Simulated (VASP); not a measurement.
# BaRu₂As₂: crystal structure

BaRu₂As₂ (space group I4/mmm, No. 139); a = 4.163 Å and c = 12.099 Å. This is the relaxed structure, by vdW-DF in VASP.

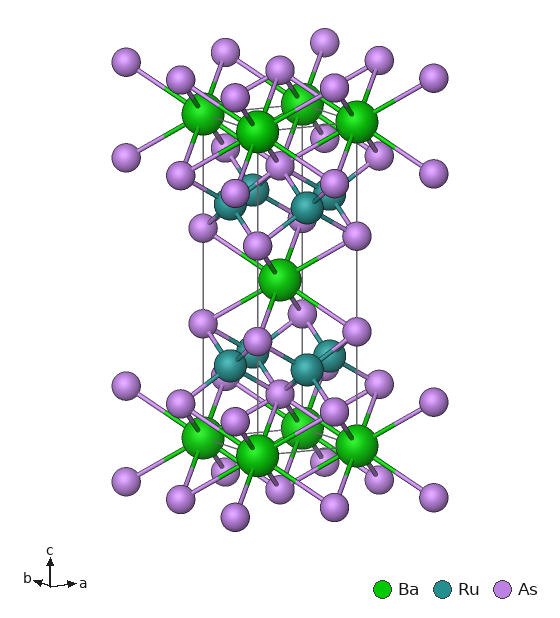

The frame is the conventional cell. Atoms beyond the cell are drawn where they complete the neighbours of those inside.

Each Ba has eight As neighbours, 3.44 Å away, at the corners of a distorted cube. Each Ru has four As neighbours, 2.42 Å away, at the corners of a distorted tetrahedron. The BaAs₈ cubes share faces and edges with one another. The RuAs₄ tetrahedra share edges and corners with one another. Each As is bound to four Ba and four Ru. Taken together, the bonds run through the whole crystal in three dimensions.

The conventional cell holds 2 formula units in 209.6 Å³, which makes a density of 7.75 g/cm³.

Run time: 6.9 min on 8 MPI ranks of Intel Xeon 6975P-C (Granite Rapids), shared host (VASP, cell relaxation, vdW-DF-cx, BaAs2Ru2, 5 atoms, k-mesh 8×8×8, cutoff 450 eV).
